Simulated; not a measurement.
**The vacancy V_O in Al2O3 (R-3c) at charge +1**

One charge state (+1) of a vacancy in Al2O3 (R-3c), run in a cell of 80 host atoms with 1 O taken out.

Calculated with an electronic-structure code; plane-wave PAW DFT, PBEsol; relaxation and single points of a defect supercell at fixed charge in a uniform background.

## (1) Set-up

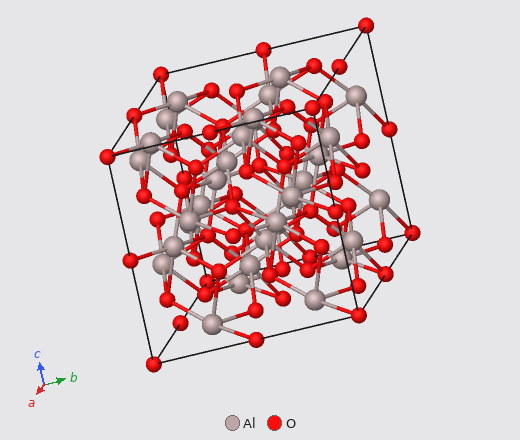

The starting structure, seen slightly off an axis (aluminium light grey, oxygen red). Bonds to atoms that aren't drawn are left out. Some periodic images of atoms are drawn too.

The cell holds 79 atoms: 32 Al and 47 O. Cell: a = 10.586 Å, b = 10.586 Å, c = 10.586 Å, α = 55.3°, β = 55.3°, γ = 55.3°. It derives from Al2O3 (space group R-3c). Nearest the centre at fractional (0.625, 0.278, 0.472): Al2 at 1.92 Å, Al41 at 1.92 Å, Al52 at 2.03 Å, Al53 at 2.03 Å, O79 at 2.60 Å, O16 at 2.60 Å, O57 at 2.70 Å, O18 at 2.70 Å. The cell carries charge +1.

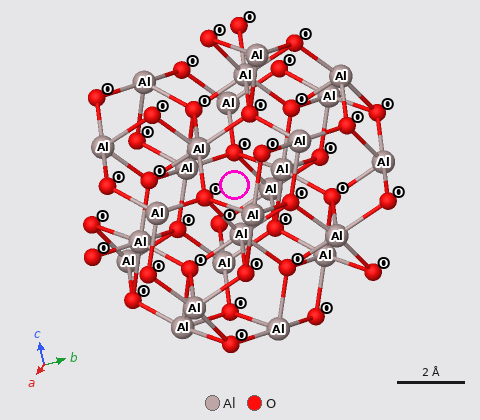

The atoms within 5 Å of the centre. A ring marks the centre wherever it is empty.

Known beforehand: the electronic dielectric constant, (3.29, 3.29, 3.26), and the static one, (9.66, 9.66, 11.75), from a response run on this crystal (DFPT, PBEsol) at that run's own cell.

The relaxed host is scaled by +3.0 % along all axes; the dielectric constants are those of the unstrained host.

The cell's shortest repeat is 9.8 Å.

The total moment is held at 1 μB.

## (2) Relaxing the atoms, PBEsol

Each atom starts 0.05 Å or so off its site in a random direction: a symmetric start keeps its symmetry, and would miss off-centre moves and Jahn–Teller distortions. Forces are taken at one point at (¼, ¼, ¼). The cell holds 1 electron fewer than the neutral one, with a uniform background that keeps it neutral on the whole. The electron count is odd, so at least one spin is unpaired; this run locks the moment at 1 μB.

The input, qp1_M1.relax/input.yaml:

```yaml
crystal:
  lattice:
    - [4.91650449, 2.83854519, 8.93550242]
    - [-4.91650449, 2.83854519, 8.93550242]
    - [0.0, -5.67709038, 8.93550242]
  atoms:
    - { symbol: Al, position: [0.3239766, 0.3239766, 0.3239766] }
    - { symbol: Al, position: [0.4260234, 0.4260234, 0.4260234] }
    - { symbol: Al, position: [0.0739766, 0.0739766, 0.0739766] }
    - { symbol: Al, position: [0.1760234, 0.1760234, 0.1760234] }
    - { symbol: O, position: [0.22208415, 0.02791585, 0.375] }
    - { symbol: O, position: [0.47208415, 0.125, 0.27791585] }
    - { symbol: O, position: [0.02791585, 0.375, 0.22208415] }
    - { symbol: O, position: [0.375, 0.22208415, 0.02791585] }
    - { symbol: O, position: [0.125, 0.27791585, 0.47208415] }
    - { symbol: O, position: [0.27791585, 0.47208415, 0.125] }
    - { symbol: Al, position: [0.3239766, 0.3239766, 0.8239766] }
    - { symbol: Al, position: [0.4260234, 0.4260234, 0.9260234] }
    - { symbol: Al, position: [0.0739766, 0.0739766, 0.5739766] }
    - { symbol: Al, position: [0.1760234, 0.1760234, 0.6760234] }
    - { symbol: O, position: [0.22208415, 0.02791585, 0.875] }
    - { symbol: O, position: [0.47208415, 0.125, 0.77791585] }
    - { symbol: O, position: [0.02791585, 0.375, 0.72208415] }
    - { symbol: O, position: [0.375, 0.22208415, 0.52791585] }
    - { symbol: O, position: [0.125, 0.27791585, 0.97208415] }
    - { symbol: O, position: [0.27791585, 0.47208415, 0.625] }
    - { symbol: Al, position: [0.3239766, 0.8239766, 0.3239766] }
    - { symbol: Al, position: [0.4260234, 0.9260234, 0.4260234] }
    - { symbol: Al, position: [0.0739766, 0.5739766, 0.0739766] }
    - { symbol: Al, position: [0.1760234, 0.6760234, 0.1760234] }
    - { symbol: O, position: [0.22208415, 0.52791585, 0.375] }
    - { symbol: O, position: [0.47208415, 0.625, 0.27791585] }
    - { symbol: O, position: [0.02791585, 0.875, 0.22208415] }
    - { symbol: O, position: [0.375, 0.72208415, 0.02791585] }
    - { symbol: O, position: [0.125, 0.77791585, 0.47208415] }
    - { symbol: O, position: [0.27791585, 0.97208415, 0.125] }
    - { symbol: Al, position: [0.3239766, 0.8239766, 0.8239766] }
    - { symbol: Al, position: [0.4260234, 0.9260234, 0.9260234] }
    - { symbol: Al, position: [0.0739766, 0.5739766, 0.5739766] }
    - { symbol: Al, position: [0.1760234, 0.6760234, 0.6760234] }
    - { symbol: O, position: [0.22208415, 0.52791585, 0.875] }
    - { symbol: O, position: [0.47208415, 0.625, 0.77791585] }
    - { symbol: O, position: [0.02791585, 0.875, 0.72208415] }
    - { symbol: O, position: [0.375, 0.72208415, 0.52791585] }
    - { symbol: O, position: [0.125, 0.77791585, 0.97208415] }
    - { symbol: O, position: [0.27791585, 0.97208415, 0.625] }
    - { symbol: Al, position: [0.8239766, 0.3239766, 0.3239766] }
    - { symbol: Al, position: [0.9260234, 0.4260234, 0.4260234] }
    - { symbol: Al, position: [0.5739766, 0.0739766, 0.0739766] }
    - { symbol: Al, position: [0.6760234, 0.1760234, 0.1760234] }
    - { symbol: O, position: [0.72208415, 0.02791585, 0.375] }
    - { symbol: O, position: [0.97208415, 0.125, 0.27791585] }
    - { symbol: O, position: [0.52791585, 0.375, 0.22208415] }
    - { symbol: O, position: [0.875, 0.22208415, 0.02791585] }
    - { symbol: O, position: [0.77791585, 0.47208415, 0.125] }
    - { symbol: Al, position: [0.8239766, 0.3239766, 0.8239766] }
    - { symbol: Al, position: [0.9260234, 0.4260234, 0.9260234] }
    - { symbol: Al, position: [0.5739766, 0.0739766, 0.5739766] }
    - { symbol: Al, position: [0.6760234, 0.1760234, 0.6760234] }
    - { symbol: O, position: [0.72208415, 0.02791585, 0.875] }
    - { symbol: O, position: [0.97208415, 0.125, 0.77791585] }
    - { symbol: O, position: [0.52791585, 0.375, 0.72208415] }
    - { symbol: O, position: [0.875, 0.22208415, 0.52791585] }
    - { symbol: O, position: [0.625, 0.27791585, 0.97208415] }
    - { symbol: O, position: [0.77791585, 0.47208415, 0.625] }
    - { symbol: Al, position: [0.8239766, 0.8239766, 0.3239766] }
    - { symbol: Al, position: [0.9260234, 0.9260234, 0.4260234] }
    - { symbol: Al, position: [0.5739766, 0.5739766, 0.0739766] }
    - { symbol: Al, position: [0.6760234, 0.6760234, 0.1760234] }
    - { symbol: O, position: [0.72208415, 0.52791585, 0.375] }
    - { symbol: O, position: [0.97208415, 0.625, 0.27791585] }
    - { symbol: O, position: [0.52791585, 0.875, 0.22208415] }
    - { symbol: O, position: [0.875, 0.72208415, 0.02791585] }
    - { symbol: O, position: [0.625, 0.77791585, 0.47208415] }
    - { symbol: O, position: [0.77791585, 0.97208415, 0.125] }
    - { symbol: Al, position: [0.8239766, 0.8239766, 0.8239766] }
    - { symbol: Al, position: [0.9260234, 0.9260234, 0.9260234] }
    - { symbol: Al, position: [0.5739766, 0.5739766, 0.5739766] }
    - { symbol: Al, position: [0.6760234, 0.6760234, 0.6760234] }
    - { symbol: O, position: [0.72208415, 0.52791585, 0.875] }
    - { symbol: O, position: [0.97208415, 0.625, 0.77791585] }
    - { symbol: O, position: [0.52791585, 0.875, 0.72208415] }
    - { symbol: O, position: [0.875, 0.72208415, 0.52791585] }
    - { symbol: O, position: [0.625, 0.77791585, 0.97208415] }
    - { symbol: O, position: [0.77791585, 0.97208415, 0.625] }
  host:
    repeats: [2, 2, 2]
    atoms:
      - { symbol: Al, position: [0.6479532, 0.6479532, 0.6479532] }
      - { symbol: Al, position: [0.8520468, 0.8520468, 0.8520468] }
      # ... 8 more atoms of the perfect host
total_charge: 1
basis:
  ecutwfc: 420
  xc_grid: 2
hamiltonian:
  xc: pbesol
  pseudopotentials: { kind: paw, paw: { folder: soft_1 }, xc_functional: pbe }
kpoints:
  mp_grid: { grid: [1, 1, 1], shift: [0.25, 0.25, 0.25] }
magnetization:
  spin_polarized: true
  initial_magnetization: 1
  spin_locking: { lock_magnetization: hard }
scf:
  occupations: { method: fixed }
  max_iter: 80
output:
  forces: true
  charged_corrections:
    epsilon: [3.29, 3.29, 3.26]
    static_epsilon: [9.66, 9.66, 11.75]
    defect_position: [0.625, 0.277916, 0.472084]
relax:
  f_tol: 0.02
  max_steps: 80
  random_displacement: { amplitude: 0.05, seed: 4194 }
checkpoint:
  write: "../qp1_M1.relax.run"
  compress: false
  write_wavefunctions: true
  write_every: 100000
```

Launch:

```console
$ dft run input.yaml --threads 4 --pin off --max-ram 7536MiB --backend cpu --events-out ev --progress --plain --runs-dir out
```

Numbers of over 12 decimals in the logs are rounded to 6 here.

Output:

```text
[... repeated set-up lines and file paths are left out, and long positions are rounded to six places ...]
Engine: dft, aarch64-unknown-linux-gnu
Pseudopotentials: kind: paw
Pseudopotential: Al, paw, valence charge 3, recommended cutoff 420 eV (normal), soft_1/Al.paw
Pseudopotential: O, paw, valence charge 6, recommended cutoff 420 eV (normal), soft_1/O.paw
Functional definition: PBEsol
  exchange = pbesol_x
  correlation = pbesol_c
Crystal: 79 atoms, lattice volume = 748.208 Å³
Basis set: ecut = 420 eV, 14663 PW (Γ), exchange–correlation on 144×144×144 points (8 copies of the dense FFT grid, shifted against one another)
Bands: 268, of which v1, the nominal top of the filled ones, is band 189 counted from 1 (188 counted from 0)
Symmetry: 1 space group operations
k-points: 1
Non-local potential: Al, projectors of the file, l = 0: 2, l = 1: 2, l = 2: 1
Non-local potential: O, projectors of the file, l = 0: 2, l = 1: 2, l = 2: 1
PAW form: soft (Blöchl's): semilocal exchange-correlation on the pseudo side does not see the compensation charge
PAW frozen core: Al, regenerated for the run's functional, and the local potential with it (the file was generated under x = pbe(κ = 0.804, μ = 0.219515), c = pbe(β = 0.066725))
PAW frozen core: O, regenerated for the run's functional, and the local potential with it (the file was generated under x = pbe(κ = 0.804, μ = 0.219515), c = pbe(β = 0.066725))
PAW one-centre angular grid: Al, 110 points (default); XC on 64 Gauss nodes
PAW one-centre angular grid: O, 110 points (default); XC on 64 Gauss nodes
Initial density: superposition of atomic densities (chi_scale 0.1, normalization cell, long waves kept (reshape's long-wave potential 0.22 eV rms))
Starting moments: Σ|m| = 1 μB on 79 of 79 sites
Initial wavefunctions: pseudopotential atomic-orbital guess
Functional: x = pbesol(κ = 0.804, μ = 0.123457), c = pbesol(β = 0.046)
SCF iter   1: F=—  HF=-43293.708299 eV  |F-HF|=—  |Δ(HF+E_count)|=         —  Δρ=5.55e-2 (↑5.45e-2 ↓5.55e-2)  dr2=9.26e1  dr2_m=7.62e-2  M=1.000 μB ∫|m|=1.015 μB  β_m=0.30  ethr=3.10e-3  ⟨swp⟩=5.0  Hψ=1588  notcnv=0  defer=154
preconditioner: auto → Resta (q_TF=auto, 2.434 Å⁻¹)  ε∞=3.4  [insulator: Δε(μ)=2.797 eV  Ē_g=17.071 eV  n_scr=174 (ndim 8)  ℏωp=26.4 eV  f_vac=0.000  ε∞_Penn≈3.4]
spin=Collinear: Resta preconditioning applied to the charge; magnetization (m = ρ↑ − ρ↓) channel mixes plain (no charge-response kernel on spin).
SCF iter   2: F=—  HF=-43274.175696 eV  |F-HF|=—  |Δ(HF+E_count)|=    1.95e1  Δρ=2.61e-2 (↑2.55e-2 ↓2.61e-2)  dr2=2.14e1  dr2_m=3.89e-2  M=1.000 μB ∫|m|=1.016 μB  β_m=0.42  ethr=3.10e-3  ⟨swp⟩=2.0  Hψ=916  notcnv=0  defer=150
SCF iter   3: F=—  HF=-43269.016183 eV  |F-HF|=—  |Δ(HF+E_count)|=    5.16e0  Δρ=1.22e-2 (↑1.21e-2 ↓1.22e-2)  dr2=2.33e0  dr2_m=7.27e-3  M=1.000 μB ∫|m|=1.044 μB  β_m=0.69  ethr=3.10e-3  ⟨swp⟩=2.0  Hψ=783  notcnv=0  defer=151
SCF iter   4: F=—  HF=-43268.594924 eV  |F-HF|=—  |Δ(HF+E_count)|=   4.21e-1  Δρ=1.03e-3 (↑1.03e-3 ↓1.01e-3)  dr2=2.30e-2  dr2_m=5.88e-5  M=1.000 μB ∫|m|=1.050 μB  β_m=0.71  ethr=6.18e-4  ⟨swp⟩=2.0  Hψ=558  notcnv=0  defer=154
SCF iter   5: F=—  HF=-43268.599539 eV  |F-HF|=—  |Δ(HF+E_count)|=   4.62e-3  Δρ=5.19e-4 (↑5.15e-4 ↓5.19e-4)  dr2=5.57e-3  dr2_m=1.18e-5  M=1.000 μB ∫|m|=1.046 μB  β_m=0.68  ethr=6.09e-6  ⟨swp⟩=2.5  Hψ=955  notcnv=0  defer=155
SCF iter   6: F=—  HF=-43268.599427 eV  |F-HF|=—  |Δ(HF+E_count)|=   1.13e-4  Δρ=1.93e-4 (↑1.93e-4 ↓1.88e-4)  dr2=8.27e-4  dr2_m=3.65e-6  M=1.000 μB ∫|m|=1.044 μB  β_m=0.77  ethr=1.48e-6  ⟨swp⟩=2.0  Hψ=826  notcnv=0  defer=155
SCF iter   7: F=—  HF=-43268.599814 eV  |F-HF|=—  |Δ(HF+E_count)|=   3.88e-4  Δρ=6.03e-5 (↑5.86e-5 ↓6.03e-5)  dr2=9.40e-5  dr2_m=2.13e-7  M=1.000 μB ∫|m|=1.043 μB  β_m=0.78  ethr=2.19e-7  ⟨swp⟩=2.0  Hψ=727  notcnv=0  defer=155
SCF iter   8: F=—  HF=-43268.599853 eV  |F-HF|=—  |Δ(HF+E_count)|=   3.91e-5  Δρ=3.74e-5 (↑3.53e-5 ↓3.74e-5)  dr2=3.12e-5  dr2_m=3.54e-8  M=1.000 μB ∫|m|=1.042 μB  β_m=0.69  ethr=2.49e-8  ⟨swp⟩=2.0  Hψ=764  notcnv=0  defer=155
SCF iter   9: F=-43268.599851 eV  HF=-43268.599851 eV  |F-HF|=2.08e-7  |Δ(HF+E_count)|=   2.68e-6  Δρ=5.53e-6 (↑5.53e-6 ↓5.44e-6)  dr2=7.62e-7  dr2_m=1.93e-9  M=1.000 μB ∫|m|=1.042 μB  ethr=2.65e-9  ⟨swp⟩=2.0  Hψ=1618  notcnv=0
SCF 1 converged in 9 iterations: F = -43268.599851 eV  dr2 = 7.62e-7
  greatest PAW one-centre occupation: 0.857 electrons in one spin orbital (limit 2), on the O atom at site 46 (counted from 0), in its partial waves of l = 0
relax step   1: F+E_penalty+E_count = -43268.59985088 eV  Δ(F+E_penalty+E_count) = +0.000e0 eV  max|allowed force component| = 2.805e0 eV/Å  Δτ_max = 0.0000 Å  (9 SCF iters, dr2 threshold 1.00e-5 eV, accepted)
[... the SCF cycles and remarks between the steps are left out from here to the last step ...]
relax step   2: F+E_penalty+E_count = -43270.57562859 eV  Δ(F+E_penalty+E_count) = -1.976e0 eV  max|allowed force component| = 9.121e-1 eV/Å  Δτ_max = 0.1669 Å  (5 SCF iters, dr2 threshold 1.00e-4 eV, accepted)
relax step   3: F+E_penalty+E_count = -43271.32871576 eV  Δ(F+E_penalty+E_count) = -7.531e-1 eV  max|allowed force component| = 1.242e-1 eV/Å  Δτ_max = 0.0850 Å  (6 SCF iters, dr2 threshold 5.20e-5 eV, accepted)
relax step   4: F+E_penalty+E_count = -43271.33818516 eV  Δ(F+E_penalty+E_count) = -9.469e-3 eV  max|allowed force component| = 1.815e-2 eV/Å  Δτ_max = 0.0161 Å  (6 SCF iters, dr2 threshold 9.63e-7 eV, accepted)
iter 1 solved again at ethr=4.44e-11 eV; its pass at ethr=3.10e-3 eV (dr2=1.67e-7 eV) is discarded
SCF iter   1: F=—  HF=-43271.338185 eV  |F-HF|=—  |Δ(HF+E_count)|=         —  Δρ=2.83e-6 (↑2.78e-6 ↓2.83e-6)  dr2=1.67e-7  dr2_m=7.80e-10  M=1.000 μB ∫|m|=1.036 μB  β_m=0.30  ethr=4.44e-11  ⟨swp⟩=1.0  Hψ=1220  notcnv=0  defer=150
iter 2 did not close the SCF: its close was put off for a magnetic moment that had not settled (scf_convergence_deferred on its scf_iter line)
SCF iter   2: F=-43271.338185 eV  HF=-43271.338185 eV  |F-HF|=2.73e-9  |Δ(HF+E_count)|=   1.67e-8  Δρ=1.51e-6 (↑1.46e-6 ↓1.51e-6)  dr2=5.17e-8  dr2_m=4.92e-10  M=1.000 μB ∫|m|=1.036 μB  β_m=0.44  ethr=2.65e-11  ⟨swp⟩=1.0  Hψ=1265  notcnv=0
SCF iter   3: F=-43271.338185 eV  HF=-43271.338185 eV  |F-HF|=1.46e-9  |Δ(HF+E_count)|=   5.37e-9  Δρ=6.62e-7 (↑6.29e-7 ↓6.62e-7)  dr2=1.29e-8  dr2_m=1.56e-10  M=1.000 μB ∫|m|=1.036 μB  ethr=1.37e-11  ⟨swp⟩=1.0  Hψ=1239  notcnv=0
SCF 5 converged in 3 iterations: F = -43271.338185 eV  dr2 = 1.29e-8
relax step   5: F+E_penalty+E_count = -43271.33818523 eV  Δ(F+E_penalty+E_count) = -6.561e-8 eV  max|allowed force component| = 1.817e-2 eV/Å  Δτ_max = 0.0000 Å  (3 SCF iters, accepted)
NSCF: frozen V_eff on 1 k-points
the band table was solved once a step of the walk had ended and its energy, with any forces and stress, was formed, with the checks that follow a solve (2799 applications of the Hamiltonian). They found nothing against the state; [...]
SCF converged after 3 iterations
Magnetization: 1.0000 μB (189.0000 up, 188.0000 down)
Absolute magnetization: 1.0399 μB (∫|ρ↑−ρ↓|, with the PAW one-centre terms)
Spin contamination: 0.0022 ħ² per cell (⟨S²⟩ above its minimum at these occupations)
Per-site moments (μB) at R_I (Å): [(0.000351563, 0.781843), (0.019966, 0.781489), (0.000363132, 0.788955), [... 76 left out ...]
Free energy (F): -43271.338185 eV
Harris-Foulkes:  -43271.338185 eV  (|F-HF|=1.46e-9)
Internal energy: -43271.338185 eV  (E = F + TS)
E sigma→0 (E₀):  -43271.338185 eV
Fermi energy:    8.946188 (↑ 8.946188, ↓ 6.256619) eV
--- Per-component energies (eV) ---
  E_band       = 93.603960
  E_kinetic    = 8765.140738
  E_local      = -16493.048198  (includes V_loc(G=0)·N_el)
  E_nonlocal   = 2740.954959
  E_hartree    = 6241.784768
  E_xc         = -4557.817738
  E_vxc        = -5257.731789  (∫ρ·V_xc dr)
  E_paw        = -21990.167720  (= ΣΔE_a)
  E_vpaw       = -2145.318447  (= ΣTr[D̂ρ^β])
  E_aug_tail   = 0.036729  (compensation charges beyond the density's cutoff)
  E_ewald      = -17980.492703
  E_core_change = 2.270982  (= ΣΔE_core)
  E_smearing   = -0.000000  (= −TS)
  E_closure    = -0.000000  (closes the sum)
  E_deformation_potential = 16.851751  (in the stress; not in F)
  Σ components = -43271.338185   (vs F -43271.338185, Δ=0.00e0)
--- Forces (eV/Å), atoms counted from 1 ---
  atom   1  Al    -0.00003283     0.00414089    -0.00676298
  atom   2  Al    -0.01328185    -0.00231726    -0.01755247
  [... 13 atoms left out ...]
  atom  16  O     -0.00877774     0.00708587     0.00451527
  [... 1 atom left out ...]
  atom  18  O      0.01015143     0.00733552     0.01192785
  [... 22 atoms left out ...]
  atom  41  Al    -0.00004333    -0.00769243     0.00784623
  [... 3 atoms left out ...]
  atom  45  O     -0.01817332     0.00085373     0.01548293
  [... 6 atoms left out ...]
  atom  52  Al     0.00373514    -0.00981877    -0.00490495
  atom  53  Al     0.00906236     0.00002434    -0.00210402
  [... 2 atoms left out ...]
  atom  56  O      0.01024979     0.01724998    -0.01227469
  atom  57  O     -0.00760183    -0.00198252    -0.00546923
  [... 21 atoms left out ...]
  atom  79  O     -0.00182051     0.00484608     0.00016771
  max |Σ_I F_I| component: 2.07e-5 eV/Å
--- Charged-cell corrections in eV (Makov–Payne, q = +1.000 e, ε = [9.660, 9.660, 11.750]) ---
  F (periodic)     = -43271.338185  (uncorrected; the corrections below are reported, never added to it)
  E_corr1          = +0.222136  (monopole, q²α_M/2ε̄L, of the cell on which ε is isotropic)
  F Makov-Payne    = -43271.116050  (F + E_corr1; no measured alignment; for a localised charge, not one spread in a band: unchecked)
  no potential alignment in this run, which stands beside a crystal: run the host's input off dft write-host-input, and read the two finished runs by dft place-levels (neither reads a slab, a wire or a sheet, whose cell leaves a vacuum)
--- Band table (eV) ---
  k-point 0 ↑: bands = ["-12.0943", "-11.6479", "-11.3145", "-11.2629", [... 260 left out ...] "18.4675", "18.5379", "18.5582", "18.6204"]
  k-point 0 ↓: bands = ["-12.0871", "-11.6401", "-11.3070", "-11.2534", [... 260 left out ...] "18.4855", "18.5486", "18.5925", "18.6578"]
--- Relaxed structure (5 steps of the walk, 5 accepted, 0 SCFs on fresh bases) ---
  F+E_penalty+E_count = -43271.33818523 eV   max|allowed force component| = 1.817e-2 eV/Å
  atoms:
    - { symbol: Al, position: [0.322470, 0.321553, 0.322299] }
    - { symbol: Al, position: [0.407892, 0.438422, 0.420882] }
    [... 13 atoms left out ...]
    - { symbol: O, position: [0.476379, 0.127198, 0.770291] }
    [... 1 atom left out ...]
    - { symbol: O, position: [0.375486, 0.223279, 0.527265] }
    [... 22 atoms left out ...]
    - { symbol: Al, position: [0.842180, 0.329334, 0.311510] }
    [... 3 atoms left out ...]
    - { symbol: O, position: [0.719061, 0.032063, 0.378057] }
    [... 6 atoms left out ...]
    - { symbol: Al, position: [0.567900, 0.062917, 0.581721] }
    - { symbol: Al, position: [0.681878, 0.168443, 0.687278] }
    [... 2 atoms left out ...]
    - { symbol: O, position: [0.530690, 0.372076, 0.718056] }
    - { symbol: O, position: [0.874235, 0.222920, 0.526827] }
    [... 21 atoms left out ...]
    - { symbol: O, position: [0.773410, 0.979929, 0.622865] }
```

Wall time 89 s (4 threads of Arm Neoverse V1, shared host); peak memory 2.4 GiB; 5.8 min of CPU time.

(Continued in part 2 of 2.)

[Logs are printed without paths, hosts, clocks, repeated set-up lines and the standing remarks that a program may print on its own settings, such as how far it seeks lower states.]

[Hosts, paths, dates, database ids (printed as entryN), source tags and the programs' standing remarks are cut or masked in the printed files.]

[A defect's name tells the site on which it was built; relaxed atoms can leave that site.]

[For some hosts the program warned that the k-mesh of the response run may be too coarse for force constants and the static dielectric constant; such warnings are not shown here.]
